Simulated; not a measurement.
# HgS (P3_221): a many-body input that goes wrong, and its mend

Aim: the G0W0 gap of HgS (P3_221). The first input has a fault.

Program: an electronic-structure code. Level of theory: G0W0 on PBE, plane waves, PAW. Results are calculated unless marked as measured.

## Step 1: The starting structure

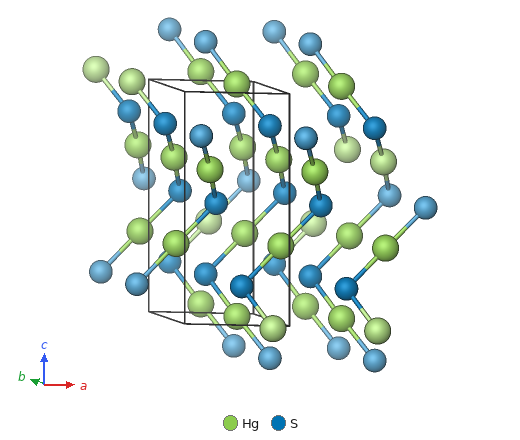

The starting structure, seen slightly off an axis (mercury green, sulfur blue). 2×2×1 cells are drawn. Some periodic images of atoms are drawn too.

The cell and positions are those that the Materials Project relaxed with its own functionals (PBE, PBE+U or r2SCAN), kept fixed. Spin-orbit coupling is left out unless a step names it. The default PAW set here is soft_2. Its files were made with PBE.

## Step 2: First try

Input file input.yaml:

```yaml
crystal:
  lattice:
    - [4.4307081365, 0.0, 0.0]
    - [-2.2153540683, 3.837105803, 0.0]
    - [0.0, 0.0, 9.745591]
  atoms:
    - { symbol: Hg, position: [0.24155, 0.0, 0.66666667] }
    - { symbol: Hg, position: [0.75845, 0.75845, 0.0] }
    - { symbol: Hg, position: [0.0, 0.24155, 0.33333333] }
    - { symbol: S, position: [0.543488, 0.0, 0.16666667] }
    - { symbol: S, position: [0.456512, 0.456512, 0.5] }
    - { symbol: S, position: [0.0, 0.543488, 0.83333333] }
kpoints:
  mp_grid: { grid: [2, 2, 2] }
hamiltonian:
  xc: pbe
scf:
  occupations: { method: fixed }
gw:
  n_empty_bands: 269
  ecut_chi: 80
  qp_bands: [v2, c2]
  qp_kpoints: band_edges
  screening: { model: contour_deformation }
```

Launch:

```console
> dft run input.yaml --threads 3 --pin off --max-ram 64512MiB --backend cuda --events-out ev --progress --plain --runs-dir out --devices 1 --max-vram 24GiB  # rebuilt from the run's record
```

Numbers of over 12 decimals in the logs are rounded to 6 here.

The log of the run:

```text
GPUs: using 1 of 1 available (devices: 1).
Engine: dft, x86_64-unknown-linux-gnu
Pseudopotentials: kind: paw
Pseudopotential: Hg, paw, valence charge 20, recommended cutoff 420 eV (normal), Hg.paw
Pseudopotential: S, paw, valence charge 6, recommended cutoff 420 eV (normal), S.paw
Functional definition: PBE
  parameter kappa = 0.804
  parameter beta = 0.066725
  exchange = pbe_x(kappa = kappa, mu = beta*pi^2/3)
  correlation = pbe_c(beta = beta)
concurrent solve slots: 2 of 3 are kept, ahead of what memory takes: no pass of the eigensolver takes more rounds on 2
device memory: the entry about to start is reckoned to put 1.8 GiB on a device that reports 73.5 GiB free (of which the cap on the GPU budget leaves the run 24.0 GiB)
GPU FFT provider: cuFFT
GPU libraries: cuBLAS 13.8.2, cuFFT 12.4.0, cuSOLVER 12.3.4
Crystal: 6 atoms, lattice volume = 165.686 Å³
Basis set: ecut = 420 eV, 3267 PW (Γ)
Bands: 47, of which v1, the nominal top of the filled ones, is band 39 counted from 1 (38 counted from 0)
Symmetry: 6 space group operations
Space group: P3221 (ITA 154), of the structure as read, at distance tolerance 5.5e-5 Å
k-points: 4 of 8
Non-local potential: Hg, projectors of the file, l = 0: 3, l = 1: 2, l = 2: 2, l = 3: 1
Non-local potential: S, projectors of the file, l = 0: 2, l = 1: 2, l = 2: 2
PAW form: soft (Blöchl's): semilocal exchange-correlation on the pseudo side does not see the compensation charge
PAW one-centre angular grid: Hg, 590 points (default); XC on 64 Gauss nodes
PAW one-centre angular grid: S, 110 points (default); XC on 64 Gauss nodes
Initial density: superposition of atomic densities (neutral atoms: chi_scale 0, normalization atom), corrected by the library's trained network
Initial wavefunctions: pseudopotential atomic-orbital guess
GPU buffer pool allocated for 64800 grid points (all kernels)
GPU transforms: local potential and band sums: pruned to the plane-wave sphere, on 30×30×72
Functional: x = pbe(κ = 0.804, μ = 0.219515), c = pbe(β = 0.066725)
SCF iter   1: F=—  HF=-44146.989938 eV  |F-HF|=—  |Δ(HF+E_count)|=         —  Δρ=3.52e-3  dr2=2.96e-2  ethr=1.77e-3  ⟨swp⟩=5.0  Hψ=706  notcnv=0  defer=18
preconditioner: auto → Resta (q_TF=auto, 2.406 Å⁻¹)  ε∞=5.6  [insulator: Δε(μ)=1.702 eV  Ē_g=9.885 eV  n_scr=36 (ndim 8)  ℏωp=21.2 eV  f_vac=0.078  ε∞_Penn≈5.6]
SCF iter   2: F=—  HF=-44146.983812 eV  |F-HF|=—  |Δ(HF+E_count)|=   6.13e-3  Δρ=1.66e-3  dr2=5.66e-3  ethr=3.80e-5  ⟨swp⟩=2.0  Hψ=297  notcnv=0  defer=23
SCF iter   3: F=—  HF=-44146.983327 eV  |F-HF|=—  |Δ(HF+E_count)|=   4.85e-4  Δρ=4.70e-4  dr2=5.02e-4  ethr=7.26e-6  ⟨swp⟩=2.0  Hψ=268  notcnv=0  defer=23
SCF iter   4: F=—  HF=-44146.983553 eV  |F-HF|=—  |Δ(HF+E_count)|=   2.26e-4  Δρ=1.29e-4  dr2=4.53e-5  ethr=6.44e-7  ⟨swp⟩=2.0  Hψ=240  notcnv=0  defer=23
SCF iter   5: F=—  HF=-44146.983599 eV  |F-HF|=—  |Δ(HF+E_count)|=   4.62e-5  Δρ=4.77e-5  dr2=3.84e-6  ethr=5.81e-8  ⟨swp⟩=2.0  Hψ=277  notcnv=0  defer=13
SCF iter   6: F=—  HF=-44146.983604 eV  |F-HF|=—  |Δ(HF+E_count)|=   4.83e-6  Δρ=9.84e-6  dr2=1.50e-7  ethr=4.92e-9  ⟨swp⟩=2.0  Hψ=303  notcnv=0  defer=16
SCF iter   7: F=-44146.983604 eV  HF=-44146.983604 eV  |F-HF|=1.03e-8  |Δ(HF+E_count)|=   3.13e-7  Δρ=1.64e-6  dr2=5.98e-9  ethr=1.28e-10  ⟨swp⟩=9.8  Hψ=651  notcnv=0
SCF 1 converged in 7 iterations: F = -44146.983604 eV  dr2 = 5.98e-9
[...]
concurrent solve slots: 2 of 3 are kept, ahead of what memory takes: no pass of the eigensolver takes more rounds on 2
device memory: the entry about to start is reckoned to put 2.2 GiB on a device that reports 73.8 GiB free (of which the cap on the GPU budget leaves the run 24.0 GiB)
NSCF: frozen V_eff on 4 k-points
[...]
concurrent solve slots: 2 of 3 are kept, ahead of what memory takes: no pass of the eigensolver takes more rounds on 2
device memory: the entry about to start is reckoned to put 2.9 GiB on a device that reports 73.8 GiB free (of which the cap on the GPU budget leaves the run 24.0 GiB)
NSCF: frozen V_eff on 4 k-points
G₀W₀ screening: q 1/4
[... further progress lines ...]
device memory: the entry about to start is reckoned to put 0.8 GiB on a device that reports 69.9 GiB free (of which the cap on the GPU budget leaves the run 24.0 GiB)
NSCF: frozen V_eff on 1 k-points
device memory: the entry about to start is reckoned to put 0.8 GiB on a device that reports 69.9 GiB free (of which the cap on the GPU budget leaves the run 24.0 GiB)
NSCF: frozen V_eff on 1 k-points
SCF converged after 7 iterations
Free energy (F): -44146.983604 eV
Harris-Foulkes:  -44146.983604 eV  (|F-HF|=1.03e-8)
Internal energy: -44146.983604 eV  (E = F + TS)
E sigma→0 (E₀):  -44146.983604 eV
Fermi energy:    6.558965 eV
--- Per-component energies (eV) ---
  E_band       = -1583.178166
  E_kinetic    = 2127.203987
  E_local      = -10645.568915  (includes V_loc(G=0)·N_el)
  E_nonlocal   = 303.007531
  E_hartree    = 4508.006268
  E_xc         = -950.055092
  E_vxc        = -1045.460778  (∫ρ·V_xc dr)
  E_paw        = -31633.597665  (= ΣΔE_a)
  E_vpaw       = -1338.374471  (= ΣTr[D̂ρ^β])
  E_aug_tail   = 0.002784  (compensation charges beyond the density's cutoff)
  E_ewald      = -7855.982503
  E_smearing   = -0.000000  (= −TS)
  E_closure    = 0.000000  (closes the sum)
  Σ components = -44146.983604   (vs F -44146.983604, Δ=0.00e0)
--- Band table (eV) ---
  k-point 0: bands = [... 35 lower, 5.3417, 6.4613, 6.5495, 6.5495, 8.2262, 9.9765, 9.9765, 11.1950, ... 4 higher]
  k-point 1: bands = [... 35 lower, 5.4111, 6.4998, 6.5590, 6.5590, 9.0063, 9.0063, 9.7510, 11.0717, ... 4 higher]
  k-point 2: bands = [... 35 lower, 4.9927, 5.8149, 6.0371, 6.1708, 8.7918, 9.6714, 9.8356, 10.0752, ... 4 higher]
  k-point 3: bands = [... 35 lower, 5.0833, 5.1797, 6.1129, 6.1211, 8.8885, 9.5909, 9.8539, 10.5548, ... 4 higher]
--- G₀W₀: contour deformation, 7 samples at zero and on the imaginary axis and 1 off it, 8 q-points, 269 empty bands' worth ---
  eigenvalues of the whole cell's RPA ε∞ on this k-mesh (on a slab, of 1 + 4πα/V) = 7.4032, 7.4032, 9.3248; static W/v taken at q = 0 is 0.142809
  bands read: the sum over 308 bands ends inside a degenerate multiplet in 1 slot, whose members it reads at an even weight; the widest, k=0: bands 308 to 309 (counted from 1) at 1/2 each
  gw.qp_kpoints: band_edges: 4 of 4 stored k-points solved, in 1 pass; an edge of the gap read off the rows below is read off those points alone
    ik  band        ε_KS         Σx   Σc(E_QP)       V_xc       Z   E_QP_lin       E_QP  E_QP is
     0    38      6.5495   -20.2157     3.0492   -16.7155  0.7245     6.0933     6.0985  root
     0    39      6.5495   -20.2157     3.0492   -16.7155  0.7245     6.0933     6.0985  root
     0    40      8.2262   -14.4111    -2.7706   -17.6344  0.7663     8.6817     8.6790  root
     0    41      9.9765    -9.4768    -3.8430   -13.6903  0.7632    10.3515    10.3469  root
     1    38      6.5590   -20.3028     3.0106   -16.8399  0.7256     6.1015     6.1066  root
     1    39      6.5590   -20.3028     3.0106   -16.8399  0.7256     6.1015     6.1066  root
     1    40      9.0063   -13.0144    -3.3657   -16.9009  0.7589     9.5328     9.5270  root
     1    41      9.0063   -13.0144    -3.3657   -16.9009  0.7589     9.5328     9.5270  root
     2    38      6.0371   -19.7417     2.8792   -16.3978  0.7246     5.5666     5.5725  root
     2    39      6.1708   -19.5142     2.9308   -16.0982  0.7252     5.6792     5.6856  root
     2    40      8.7918    -9.6445    -3.3596   -13.3706  0.7797     9.1603     9.1583  root
     2    41      9.6714   -11.7178    -3.6620   -15.9385  0.7562    10.2367    10.2300  root
     3    38      6.1129   -19.1892     2.9436   -15.7580  0.7228     5.6185     5.6252  root
     3    39      6.1211   -19.0477     2.7287   -15.8769  0.7263     5.6740     5.6791  root
     3    40      8.8885   -11.8442    -3.3314   -15.6639  0.7704     9.3807     9.3768  root
     3    41      9.5909   -11.5485    -3.5519   -15.6534  0.7557    10.1513    10.1439  root
```

It took 5 s on 1 × NVIDIA H100 80GB HBM3 (shared by 3 runs) with 3 threads of AMD EPYC 7R13 (Zen 3), shared host; peak memory 1.2 GiB; 5.8 s of CPU time.

Q: What is the fault?

The run ended normally, though the input holds a fault or crude settings.

The fault: G0W0 on a mesh far too coarse. So few points can't sample the density or the screening, and the band edges may lie elsewhere in the zone.

It printed a gap of 2.57 eV, which is an artefact of the settings.

## Step 3: A better input

Now the one-shot GW correction: screening in the RPA, then the self-energy of the levels asked for.

input.yaml, as its differences from that of step 2:

```diff
@@ -13,3 +13,3 @@
 kpoints:
-  mp_grid: { grid: [2, 2, 2] }
+  mp_grid: { grid: [6, 6, 2] }
 hamiltonian:
@@ -19,4 +19,4 @@
 gw:
-  n_empty_bands: 269
-  ecut_chi: 80
+  n_empty_bands: 457
+  ecut_chi: 114
   qp_bands: [v2, c2]
```

The log of the run:

```text
GPUs: using 1 of 1 available (devices: 1).
[...]
GPU FFT provider: cuFFT
GPU libraries: cuBLAS 13.8.2, cuFFT 12.4.0, cuSOLVER 12.3.4
Crystal: 6 atoms, lattice volume = 165.686 Å³
Basis set: ecut = 420 eV, 3267 PW (Γ)
Bands: 47, of which v1, the nominal top of the filled ones, is band 39 counted from 1 (38 counted from 0)
[... 1 set-up line as in the run before ...]
[...]
k-points: 14 of 72 (time reversal used)
[...]
GPU buffer pool allocated for 64800 grid points (all kernels)
[...]
SCF iter   1: F=—  HF=-44147.460538 eV  |F-HF|=—  |Δ(HF+E_count)|=         —  Δρ=1.25e-3  dr2=2.07e-3  ethr=1.77e-3  ⟨swp⟩=5.0  Hψ=2412  notcnv=0  defer=76
[...]
SCF iter   6: F=-44147.461770 eV  HF=-44147.461770 eV  |F-HF|=2.42e-8  |Δ(HF+E_count)|=   3.34e-7  Δρ=3.52e-6  dr2=2.54e-8  ethr=1.28e-10  ⟨swp⟩=10.1  Hψ=2487  notcnv=0
SCF 1 converged in 6 iterations: F = -44147.461770 eV  dr2 = 2.54e-8
[...]
0    38      6.4735   -19.8649     2.4954   -16.7529  0.7313     5.8486     5.8570  root
     0    39      6.4735   -19.8649     2.4954   -16.7529  0.7313     5.8486     5.8570  root
     0    40      8.1823   -14.5419    -2.7803   -17.6580  0.7712     8.5192     8.5180  root
     0    41      9.9375    -9.7560    -3.6990   -13.7636  0.7750    10.2478    10.2461  root
     1    38      6.4852   -20.0208     2.5186   -16.8784  0.7315     5.8529     5.8615  root
     1    39      6.4852   -20.0208     2.5186   -16.8784  0.7315     5.8529     5.8615  root
     1    40      8.9604   -13.1450    -3.3560   -16.9192  0.7664     9.3811     9.3786  root
     1    41      8.9604   -13.1450    -3.3560   -16.9192  0.7664     9.3811     9.3786  root
[...]
13    38      5.1984   -18.0885     2.8295   -14.5832  0.7108     4.5047     4.5227  root
    13    39      5.9864   -18.9958     2.3780   -15.9498  0.7347     5.3076     5.3185  root
    13    40      9.5588   -10.7720    -3.6976   -14.9242  0.7658    10.0169    10.0134  root
    13    41      9.9224   -11.8559    -3.9441   -16.3139  0.7545    10.4418    10.4362  root
[key lines of the parts left out:]
SCF converged after 6 iterations
Free energy (F): -44147.461770 eV
Fermi energy:    6.485242 eV
```

The job ended after 24 s (1 × NVIDIA H100 80GB HBM3 (shared by 3 runs) with 3 threads; peak memory 2.1 GiB).

Numbers from this step:

```
bands summed                                 : 496
RPA ε∞ on this mesh (eigenvalues)            : 5.538, 5.538, 7.731
plane waves in the screening matrix          : 461
q-points in the mesh                         : 72
G0W0 gap on the mesh                         : 2.657 eV
k of the valence top                         : 0, 0, -0.5
k of the conduction bottom                   : 0, 0, 0
starting gap on the mesh                     : 1.697 eV
Z at the valence top                         : 0.7315
Z at the conduction bottom                   : 0.7712
least direct G0W0 gap on the computed points : 2.661 eV
```

The gap on the mesh goes from 1.70 eV to 2.66 eV, a correction of +0.96 eV. Between the two edge states, bare exchange in place of the xc potential would open the gap by 6.26 eV, and correlation takes back 5.30 eV.

## Step 4: Outcome

* first try: converged after 5 s
* better run: G0W0 gap on the mesh 2.66 eV (6×6×2 mesh, 457 empty bands, screening to 114 eV)

In words: The second run differs in: mesh, empty bands and screening cutoff (eV). Bands and cutoff are finite, so the gap is not at the basis limit. The miss can reach some tenths of an eV and take either sign; the mesh is an error of its own. The many-body steps are scalar-relativistic: spin-orbit coupling is not in them.

[Paths, hosts, dates, memory and timing lines, banners, echoed tables and standing remarks are left out of the program output.]

[Logs are printed without paths, hosts, clocks, repeated set-up lines and the standing remarks that a program may print on its own settings, such as how far it seeks lower states.]

[Runs of the session that timed out or met a known fault of the program may be left out.]

[Cells called generated may have been cut or substituted from an entry of the Crystallography Open Database or the Materials Project.]

[Hosts, paths, dates, database ids (printed as entryN), source tags and the programs' standing remarks are cut or masked in the printed files.]
